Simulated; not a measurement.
# NH₂O (doublet): one geometry, many settings at distance N1–O2 = 2.482 Å

What do other methods and options give for NH₂O (doublet) at this geometry, and how long do they take?

Computed with an electronic-structure code, Gaussian basis. Level: the settings change from run to run.

32 further runs of the same task are left out: 3 for a known fault of the program, 1 for a mislabelled method, 22 that didn't finish, 6 set aside as unsound or not needed.

### 1 The system

The geometry derives from a PBE0/def2-TZVP stationary point (not a proven minimum). One bond is set to the value named and the two fragments are kept rigid.

4 atoms, charge 0, spin multiplicity 2.

Atoms are counted from 1 here; the program's logs count them from 0.

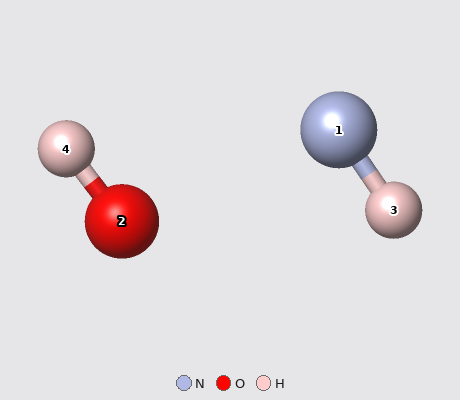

The geometry (nitrogen light blue, oxygen red, hydrogen pink); atoms are numbered from 1 in the order of the file.

### 2 CCSD on UHF/cc-pVDZ

Input file in.yaml:

```yaml
crystal:
  periodic: [false, false, false]
  atoms:
    - {symbol: N, position_ang: [0.000000, -0.320856, 1.279862]}
    - {symbol: O, position_ang: [0.000000, 0.278560, -1.128669]}
    - {symbol: H, position_ang: [0.000000, 0.607379, 1.716850]}
    - {symbol: H, position_ang: [0.000000, -0.570338, -1.586504]}
basis:
  gaussian: {orbitals: cc-pVDZ}
magnetization: {spin_polarized: true, initial_magnetization: 1}
correlation: {method: ccsd, electrons: valence}
scf: {lower_state_search: off}
```

Launch:

```console
dft run in.yaml --threads 1 --pin off --events-out ev --progress --plain --max-ram 2393MiB
```

The program printed:

```text
Functional definition: HF
  name "HF"
  cite "Fock, Z. Phys. 61, 126 (1930) doi:10.1007/BF01340294"
  parent pbe
  exchange = exact_x
  correlation = 0
these checks for a lower state are left out or cut short: stability, starts, cluster_reference, orbital_swaps, neighbouring_geometries, increment
357 factors; integrals over basis functions are off by at most 1.5e-3 eV
mean field evaluation 1: about -3536.2687 eV, gradient 3.4e1 eV
mean field evaluation 2: about -3536.2961 eV, gradient 3.4e1 eV
mean field evaluation 4: about -3541.6729 eV, gradient 9.0e0 eV
mean field evaluation 8: about -3542.7482 eV, gradient 3.0e0 eV
mean field evaluation 16: about -3547.3330 eV, gradient 1.3e-1 eV
mean field -3547.34138704 eV, -130.3623914993 hartree, gradient 3.2e-6 eV, S^2 1.740613; 0 other end points of the search recorded, 0 dependent functions left out
2 core orbitals not correlated: weight in the atoms' cores, before any rotation towards them, 1.000 or more for the frozen orbitals, at most 0.000 for the correlated occupied ones
reference -3547.34138704 eV, -130.3623914993 hartree; 7, 6 occupied and 29, 30 virtual orbitals, 357 factors
second order -6.94060787 eV of doubles, -0.00000000 eV of singles
cycle   1  -7.62613613 eV  change   -6.9e-1 eV  update   4.9e-2
cycle   2  -7.84732722 eV  change   -2.2e-1 eV  update   1.8e-2
cycle   3  -7.87690916 eV  change   -3.0e-2 eV  update   9.4e-3
cycle   4  -7.87800272 eV  change   -1.1e-3 eV  update   5.4e-3
cycle   5  -7.88037800 eV  change   -2.4e-3 eV  update   3.6e-3
cycle   6  -7.88282598 eV  change   -2.4e-3 eV  update   2.5e-3
cycle   7  -7.88466195 eV  change   -1.8e-3 eV  update   1.8e-3
cycle   8  -7.88559286 eV  change   -9.3e-4 eV  update   1.1e-3
cycle   9  -7.88588354 eV  change   -2.9e-4 eV  update   6.9e-4
cycle  10  -7.88625568 eV  change   -3.7e-4 eV  update   4.8e-4
cycle  11  -7.88650665 eV  change   -2.5e-4 eV  update   3.5e-4
cycle  12  -7.88648680 eV  change    2.0e-5 eV  update   2.2e-4
cycle  13  -7.88642526 eV  change    6.2e-5 eV  update   1.3e-4
cycle  14  -7.88637245 eV  change    5.3e-5 eV  update   8.0e-5
cycle  15  -7.88640170 eV  change   -2.9e-5 eV  update   5.1e-5
cycle  16  -7.88641610 eV  change   -1.4e-5 eV  update   2.7e-5
cycle  17  -7.88641267 eV  change    3.4e-6 eV  update   1.3e-5
cycle  18  -7.88640536 eV  change    7.3e-6 eV  update   7.4e-6
cycle  19  -7.88640190 eV  change    3.5e-6 eV  update   4.8e-6
Total energy: -3555.22778894 eV, -130.6522114235 hartree
Checks for a lower state left out: stability, starts, cluster_reference, orbital_swaps, neighbouring_geometries, increment
```

Run time: 0.51 s. Hardware: 1 thread of Intel Xeon 6975P-C, shared host.

From the report: ⟨S²⟩ of the determinant 1.741 (pure doublet: 0.75); correlation -7.8864 eV; T1 0.013; largest double amplitude 0.04. The determinant is far from a pure spin state, so its energy mixes those of several spin states (harmless only where they are near-degenerate, as at dissociation).

### 3 MP2 on ROHF/cc-pVDZ

Changes to in.yaml since step 2:

```diff
@@ -9,4 +9,3 @@
   gaussian: {orbitals: cc-pVDZ}
-magnetization: {spin_polarized: true, initial_magnetization: 1}
-correlation: {method: ccsd, electrons: valence}
-scf: {lower_state_search: off}
+magnetization: {spin_polarized: false, initial_magnetization: 1}
+correlation: {method: mp2, electrons: valence}
```

The command is unchanged.

The program printed:

```text
Functional definition: HF
  name "HF"
  cite "Fock, Z. Phys. 61, 126 (1930) doi:10.1007/BF01340294"
  parent pbe
  exchange = exact_x
  correlation = 0
357 factors; integrals over basis functions are off by at most 1.5e-3 eV
mean field evaluation 1: about -3536.1430 eV, gradient 4.8e1 eV
mean field evaluation 2: about -3536.1692 eV, gradient 4.8e1 eV
mean field evaluation 4: about -3541.0465 eV, gradient 1.8e1 eV
mean field evaluation 8: about -3542.5581 eV, gradient 2.0e0 eV
mean field evaluation 16: about -3542.5764 eV, gradient 4.4e-4 eV
mean field evaluation 32: about -3544.3099 eV, gradient 1.6e-5 eV
mean field evaluation 64: about -3531.6423 eV, gradient 5.2e1 eV
mean field evaluation 96: about -3542.0724 eV, gradient 2.1e1 eV
mean field evaluation 128: about -3544.1269 eV, gradient 8.6e-5 eV
mean field evaluation 160: about -3544.4253 eV, gradient 3.1e-1 eV
mean field evaluation 192: about -3544.4228 eV, gradient 1.5e-1 eV
mean field evaluation 224: about -3537.7570 eV, gradient 2.7e1 eV
mean field evaluation 256: about -3544.4280 eV, gradient 3.3e-1 eV
mean field evaluation 288: about -3527.9531 eV, gradient 4.2e1 eV
mean field evaluation 320: about -3544.1269 eV, gradient 2.3e-3 eV
mean field -3544.42943027 eV, -130.2553790620 hartree, gradient 1.4e-6 eV, S^2 0.750000; 19 other end points of the search recorded, 0 dependent functions left out
mean field evaluation 352: about -3547.2259 eV, gradient 2.6e0 eV
unrestricted determinant -3547.34138704 eV, -130.3623914993 hartree, S^2 1.7406
2 core orbitals not correlated: weight in the atoms' cores, before any rotation towards them, 1.000 or more for the frozen orbitals, at most 0.000 for the correlated occupied ones
reference -3544.42943027 eV, -130.2553790620 hartree; 7, 6 occupied and 29, 30 virtual orbitals, 357 factors
second order -7.43691204 eV of doubles, -0.07532345 eV of singles
Total energy: -3551.94166576 eV, -130.5314486243 hartree
```

Run time: 0.9 s. Hardware: 1 thread of Intel Xeon 6975P-C, shared host.

### 4 CCSDT(Q)/STO-3G

Changes to in.yaml since step 3:

```diff
@@ -8,4 +8,6 @@
 basis:
-  gaussian: {orbitals: cc-pVDZ}
-magnetization: {spin_polarized: false, initial_magnetization: 1}
-correlation: {method: mp2, electrons: valence}
+  gaussian: {orbitals: STO-3G}
+magnetization: {spin_polarized: true, initial_magnetization: 1}
+hamiltonian: {xc: {name: B3LYP}}
+correlation: {method: ccsdt_q, electrons: outside_noble_gas}
+accuracy: high
```

Launched as before.

The program printed:

```text
Functional definition: B3LYP
  name "B3LYP"
  cite "Stephens, Devlin, Chabalowski & Frisch, J. Phys. Chem. 98, 11623 (1994) doi:10.1021/j100096a001"
  cite "Becke, Phys. Rev. A 38, 3098 (1988) doi:10.1103/PhysRevA.38.3098"
  cite "Lee, Yang & Parr, Phys. Rev. B 37, 785 (1988) doi:10.1103/PhysRevB.37.785"
  cite "Vosko, Wilk & Nusair, Can. J. Phys. 58, 1200 (1980) doi:10.1139/p80-159"
  parameter a0 = 0.2
  parameter ax = 0.72
  parameter ac = 0.81
  exchange = (1 - a0 - ax)*slater_x + ax*b88_x + a0*exact_x
  correlation = (1 - ac)*vwn_rpa_c + ac*lyp_c
180 factors; integrals over basis functions are off by at most 4.0e-8 eV
mean field evaluation 1: about -3508.0623 eV, gradient 2.2e1 eV
mean field evaluation 2: about -3508.0488 eV, gradient 2.2e1 eV
mean field evaluation 4: about -3500.0185 eV, gradient 2.6e1 eV
mean field evaluation 8: about -3514.4939 eV, gradient 1.3e0 eV
mean field evaluation 16: about -3514.5402 eV, gradient 3.1e-8 eV
mean field evaluation 32: about -3514.5402 eV, gradient 6.7e-8 eV
mean field evaluation 64: about -3513.6031 eV, gradient 2.1e-1 eV
mean field evaluation 96: about -3504.0199 eV, gradient 2.1e1 eV
mean field -3514.54018976 eV, -129.1569697328 hartree, gradient 3.0e-8 eV, S^2 1.675916; 7 other end points of the search recorded, 0 dependent functions left out
2 core orbitals not correlated: weight in the atoms' cores, before any rotation towards them, 1.000 or more for the frozen orbitals, at most 0.000 for the correlated occupied ones
reference -3499.77206491 eV, -128.6142511547 hartree; 7, 6 occupied and 3, 4 virtual orbitals, 180 factors
second order -0.89350732 eV of doubles, -0.19769581 eV of singles
cycle   1  -1.38668153 eV  change   -2.9e-1 eV  update   4.2e-2
cycle   2  -1.56500184 eV  change   -1.8e-1 eV  update   1.8e-2
cycle   3  -1.57149035 eV  change   -6.5e-3 eV  update   5.6e-3
cycle   4  -1.57518034 eV  change   -3.7e-3 eV  update   3.8e-3
cycle   5  -1.57795932 eV  change   -2.8e-3 eV  update   2.5e-3
cycle   6  -1.57862472 eV  change   -6.7e-4 eV  update   2.2e-3
cycle   7  -1.57922991 eV  change   -6.1e-4 eV  update   2.1e-3
cycle   8  -1.58065264 eV  change   -1.4e-3 eV  update   2.0e-3
cycle   9  -1.58211760 eV  change   -1.5e-3 eV  update   1.9e-3
cycle  10  -1.58230923 eV  change   -1.9e-4 eV  update   1.9e-3
cycle  11  -1.58269787 eV  change   -3.9e-4 eV  update   1.9e-3
cycle  12  -1.58481196 eV  change   -2.1e-3 eV  update   1.8e-3
cycle  13  -1.58749132 eV  change   -2.7e-3 eV  update   1.8e-3
cycle  14  -1.59264771 eV  change   -5.2e-3 eV  update   1.7e-3
cycle  15  -1.59749837 eV  change   -4.9e-3 eV  update   1.7e-3
cycle  16  -1.60338861 eV  change   -5.9e-3 eV  update   1.6e-3
cycle  17  -1.61464208 eV  change   -1.1e-2 eV  update   1.4e-3
cycle  18  -1.62849462 eV  change   -1.4e-2 eV  update   1.1e-3
cycle  19  -1.63096324 eV  change   -2.5e-3 eV  update   7.6e-4
cycle  20  -1.63172603 eV  change   -7.6e-4 eV  update   4.3e-4
cycle  21  -1.63239390 eV  change   -6.7e-4 eV  update   2.7e-4
cycle  22  -1.63220363 eV  change    1.9e-4 eV  update   2.1e-4
cycle  23  -1.63226858 eV  change   -6.5e-5 eV  update   1.4e-4
cycle  24  -1.63241840 eV  change   -1.5e-4 eV  update   9.3e-5
cycle  25  -1.63234702 eV  change    7.1e-5 eV  update   7.2e-5
cycle  26  -1.63232691 eV  change    2.0e-5 eV  update   5.9e-5
cycle  27  -1.63231857 eV  change    8.3e-6 eV  update   3.9e-5
cycle  28  -1.63242949 eV  change   -1.1e-4 eV  update   2.8e-5
cycle  29  -1.63252366 eV  change   -9.4e-5 eV  update   1.9e-5
cycle  30  -1.63262165 eV  change   -9.8e-5 eV  update   1.5e-5
cycle  31  -1.63266828 eV  change   -4.7e-5 eV  update   9.0e-6
cycle  32  -1.63268221 eV  change   -1.4e-5 eV  update   7.0e-6
cycle  33  -1.63268174 eV  change    4.6e-7 eV  update   4.8e-6
cycle  34  -1.63268008 eV  change    1.7e-6 eV  update   3.1e-6
cycle  35  -1.63267662 eV  change    3.5e-6 eV  update   2.5e-6
cycle  36  -1.63267409 eV  change    2.5e-6 eV  update   1.9e-6
cycle  37  -1.63267061 eV  change    3.5e-6 eV  update   1.4e-6
cycle  38  -1.63266493 eV  change    5.7e-6 eV  update   1.2e-6
cycle  39  -1.63266257 eV  change    2.4e-6 eV  update   9.3e-7
cycle  40  -1.63266028 eV  change    2.3e-6 eV  update   7.7e-7
cycle  41  -1.63265997 eV  change    3.0e-7 eV  update   6.3e-7
cycle  42  -1.63266013 eV  change   -1.6e-7 eV  update   4.8e-7
cycle  43  -1.63266061 eV  change   -4.8e-7 eV  update   4.3e-7
cycle  44  -1.63266113 eV  change   -5.3e-7 eV  update   3.1e-7
cycle  45  -1.63266168 eV  change   -5.4e-7 eV  update   2.5e-7
cycle  46  -1.63266226 eV  change   -5.9e-7 eV  update   2.2e-7
cycle  47  -1.63266287 eV  change   -6.1e-7 eV  update   1.9e-7
cycle  48  -1.63266343 eV  change   -5.6e-7 eV  update   1.5e-7
cycle  49  -1.63266372 eV  change   -2.9e-7 eV  update   1.2e-7
cycle  50  -1.63266395 eV  change   -2.2e-7 eV  update   9.1e-8
cycle  51  -1.63266404 eV  change   -9.1e-8 eV  update   7.0e-8
cycle  52  -1.63266406 eV  change   -2.5e-8 eV  update   5.6e-8
cycle  53  -1.63266405 eV  change    1.0e-8 eV  update   4.8e-8
cycle  54  -1.63266401 eV  change    4.0e-8 eV  update   4.0e-8
cycle  55  -1.63266397 eV  change    4.4e-8 eV  update   3.4e-8
cycle  56  -1.63266392 eV  change    4.8e-8 eV  update   2.8e-8
cycle  57  -1.63266388 eV  change    3.8e-8 eV  update   2.3e-8
cycle  58  -1.63266386 eV  change    2.3e-8 eV  update   1.7e-8
cycle  59  -1.63266384 eV  change    2.1e-8 eV  update   1.3e-8
cycle  60  -1.63266383 eV  change    1.2e-8 eV  update   1.0e-8
cycle  61  -1.63266382 eV  change    7.8e-9 eV  update   8.3e-9
cycle  62  -1.63266382 eV  change    1.7e-9 eV  update   7.8e-9
cycle  63  -1.63266382 eV  change   -2.9e-9 eV  update   6.5e-9
cycle  64  -1.63266382 eV  change   -5.0e-9 eV  update   5.5e-9
cycle  65  -1.63266383 eV  change   -5.3e-9 eV  update   4.8e-9
cycle  66  -1.63266384 eV  change   -5.4e-9 eV  update   4.3e-9
cycle  67  -1.63266384 eV  change   -4.4e-9 eV  update   3.9e-9
cycle  68  -1.63266384 eV  change   -4.8e-9 eV  update   3.5e-9
cycle  69  -1.63266385 eV  change   -5.0e-9 eV  update   3.1e-9
cycle  70  -1.63266385 eV  change   -4.3e-9 eV  update   2.8e-9
cycle  71  -1.63266386 eV  change   -4.8e-9 eV  update   2.5e-9
cycle  72  -1.63266386 eV  change   -3.4e-9 eV  update   2.2e-9
cycle  73  -1.63266387 eV  change   -3.0e-9 eV  update   1.9e-9
cycle  74  -1.63266387 eV  change   -2.0e-9 eV  update   1.6e-9
cycle  75  -1.63266387 eV  change   -1.3e-9 eV  update   1.4e-9
cycle  76  -1.63266387 eV  change  -9.4e-10 eV  update   1.2e-9
cycle  77  -1.63266387 eV  change  -9.7e-10 eV  update   1.1e-9
cycle  78  -1.63266387 eV  change   -1.1e-9 eV  update   1.0e-9
cycle  79  -1.63266387 eV  change  -9.2e-10 eV  update  9.8e-10
cycle  80  -1.63266387 eV  change  -6.6e-10 eV  update  9.0e-10
cycle  81  -1.63266387 eV  change  -6.5e-10 eV  update  8.6e-10
cycle  82  -1.63266387 eV  change  -5.4e-10 eV  update  8.0e-10
cycle  83  -1.63266387 eV  change  -7.1e-10 eV  update  7.6e-10
cycle  84  -1.63266388 eV  change  -9.1e-10 eV  update  7.0e-10
cycle  85  -1.63266388 eV  change  -8.6e-10 eV  update  6.8e-10
cycle  86  -1.63266388 eV  change  -8.2e-10 eV  update  6.6e-10
cycle  87  -1.63266388 eV  change  -7.5e-10 eV  update  6.1e-10
cycle  88  -1.63266388 eV  change  -9.2e-10 eV  update  5.9e-10
cycle  89  -1.63266388 eV  change  -8.2e-10 eV  update  5.5e-10
cycle  90  -1.63266388 eV  change  -9.6e-10 eV  update  4.9e-10
cycle  91  -1.63266388 eV  change  -9.0e-10 eV  update  4.5e-10
cycle  92  -1.63266388 eV  change  -8.1e-10 eV  update  4.0e-10
cycle  93  -1.63266388 eV  change  -8.6e-10 eV  update  3.8e-10
cycle  94  -1.63266388 eV  change  -6.4e-10 eV  update  3.2e-10
cycle  95  -1.63266388 eV  change  -4.4e-10 eV  update  3.0e-10
cycle  96  -1.63266388 eV  change  -3.7e-10 eV  update  2.8e-10
cycle  97  -1.63266389 eV  change  -2.8e-10 eV  update  2.4e-10
cycle  98  -1.63266389 eV  change  -3.3e-10 eV  update  2.1e-10
cycle  99  -1.63266389 eV  change  -2.0e-10 eV  update  1.9e-10
cycle 100  -1.63266389 eV  change  -1.2e-10 eV  update  1.6e-10
cycle 101  -1.63266389 eV  change  -6.3e-11 eV  update  1.5e-10
cycle 102  -1.63266389 eV  change  -5.9e-11 eV  update  1.4e-10
cycle 103  -1.63266389 eV  change  -8.6e-11 eV  update  1.3e-10
cycle 104  -1.63266389 eV  change  -1.1e-10 eV  update  1.2e-10
cycle 105  -1.63266389 eV  change  -7.8e-11 eV  update  1.2e-10
cycle 106  -1.63266389 eV  change  -6.5e-11 eV  update  1.1e-10
cycle 107  -1.63266389 eV  change  -3.8e-11 eV  update  1.0e-10
cycle 108  -1.63266389 eV  change  -4.5e-11 eV  update  9.8e-11
cycle 109  -1.63266389 eV  change  -5.1e-11 eV  update  9.4e-11
cycle 110  -1.63266389 eV  change  -6.9e-11 eV  update  9.1e-11
cycle 111  -1.63266389 eV  change  -7.6e-11 eV  update  9.0e-11
cycle 112  -1.63266389 eV  change  -8.0e-11 eV  update  8.8e-11
cycle 113  -1.63266389 eV  change  -9.4e-11 eV  update  8.8e-11
cycle 114  -1.63266389 eV  change  -9.8e-11 eV  update  8.2e-11
cycle 115  -1.63266389 eV  change  -1.0e-10 eV  update  7.8e-11
cycle 116  -1.63266389 eV  change  -1.1e-10 eV  update  7.8e-11
cycle 117  -1.63266389 eV  change  -1.0e-10 eV  update  6.9e-11
perturbative correction -0.00143433 eV, -0.0000527105 hartree
Total energy: -3501.40616312 eV, -128.6743031564 hartree
```

Run time: 3.2 s. Hardware: 1 thread of Intel Xeon 6975P-C, shared host.

From the report: ⟨S²⟩ of the determinant 1.676 (pure doublet: 0.75); correlation -1.6341 eV; T1 0.013; largest double amplitude 0.46. The determinant is far from a pure spin state, so its energy mixes those of several spin states (harmless only where they are near-degenerate, as at dissociation). The orbitals are Kohn-Sham ones, so correlation energy and T1 don't compare with those on Hartree-Fock orbitals.

### 5 HF/cc-pVDZ

Input file in.yaml:

```yaml
crystal:
  periodic: [false, false, false]
  atoms:
    - {symbol: N, position_ang: [0.000000, -0.320856, 1.279862]}
    - {symbol: O, position_ang: [0.000000, 0.278560, -1.128669]}
    - {symbol: H, position_ang: [0.000000, 0.607379, 1.716850]}
    - {symbol: H, position_ang: [0.000000, -0.570338, -1.586504]}
basis:
  gaussian: {orbitals: cc-pVDZ, point_charges: [{charge: -1.00, position_ang: [4.589, -0.084, 0.669]}]}
magnetization: {spin_polarized: false, initial_magnetization: 1}
hamiltonian: {xc: hf}
output: {orbitals: {seedname: orbitals}}
```

The command is unchanged.

The program printed:

```text
Functional definition: HF
  name "HF"
  cite "Fock, Z. Phys. 61, 126 (1930) doi:10.1007/BF01340294"
  parent pbe
  exchange = exact_x
  correlation = 0
357 factors; integrals over basis functions are off by at most 1.3e-3 eV
mean field evaluation 1: about -3536.0995 eV, gradient 4.8e1 eV
mean field evaluation 2: about -3536.1257 eV, gradient 4.8e1 eV
mean field evaluation 4: about -3541.0248 eV, gradient 1.8e1 eV
mean field evaluation 8: about -3542.5351 eV, gradient 1.8e0 eV
mean field evaluation 16: about -3542.5524 eV, gradient 5.7e-4 eV
mean field evaluation 32: about -3542.4075 eV, gradient 1.4e0 eV
mean field evaluation 64: about -3539.9229 eV, gradient 1.9e1 eV
mean field evaluation 96: about -3543.3723 eV, gradient 1.2e1 eV
mean field evaluation 128: about -3544.2523 eV, gradient 8.6e-1 eV
mean field evaluation 160: about -3544.1937 eV, gradient 4.7e0 eV
mean field evaluation 192: about -3534.0676 eV, gradient 5.6e1 eV
mean field evaluation 224: about -3544.2935 eV, gradient 9.9e-2 eV
mean field evaluation 256: about -3544.0497 eV, gradient 3.5e0 eV
mean field evaluation 288: about -3543.8394 eV, gradient 7.9e-1 eV
mean field evaluation 320: about -3543.9417 eV, gradient 4.0e-1 eV
mean field evaluation 352: about -3544.1581 eV, gradient 1.4e0 eV
mean field evaluation 384: about -3542.3677 eV, gradient 5.2e0 eV
mean field -3544.33310504 eV, -130.2518391750 hartree, gradient 4.7e-6 eV, S^2 0.750000; 5 other end points of the search recorded, 0 dependent functions left out
reference -3544.33310504 eV, -130.2518391750 hartree; 9, 8 occupied and 29, 30 virtual orbitals, 357 factors
Total energy: -3544.33310504 eV, -130.2518391750 hartree
```

It took 0.54 s on 1 thread of Intel Xeon 6975P-C, shared host.

[end of part 1 of 2]
